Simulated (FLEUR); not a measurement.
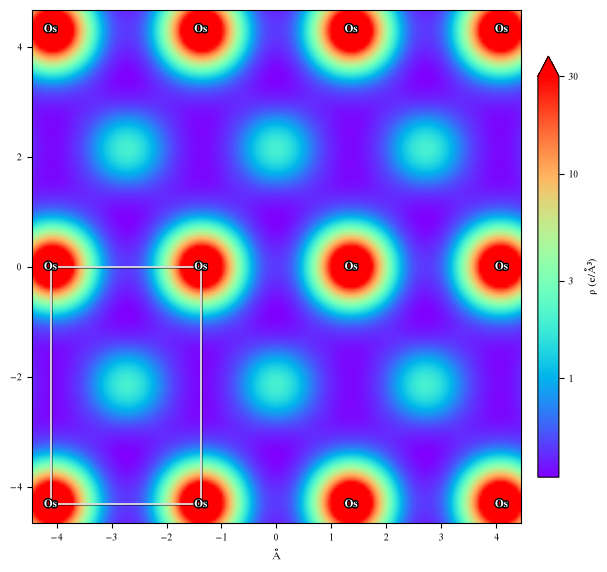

Figure. Os. Total electron density on the (010) plane of the conventional cell.

Space group P6₃/mmc.

Level of theory: FLEUR Kohn-Sham DFT of a periodic cell, PBE, all-electron in FLEUR.

```
Os
1.0
     2.73410    0.00000    0.00000
    -1.36705    2.36780    0.00000
     0.00000    0.00000    4.31970
Os
2
Direct
  0.66667 0.33333 0.75000
  0.33333 0.66667 0.25000
```

> What do the fields say about this system?

- The plane passes through Os nuclei.
- Atoms just off the plane (Os, 0.8 Å away) can leave unmarked features too.
- Os–Os (2.73 Å): ρ is about 0.46 e/Å³ halfway.
- Between the atoms the lowest density in this plane is 0.33 e/Å³.

Run time: the PBE single point behind this (2 atoms in its input) took 6.5 s (wall time) on 2 threads of Intel Xeon Platinum 8488C (Sapphire Rapids). The host was shared, so the time is rough.
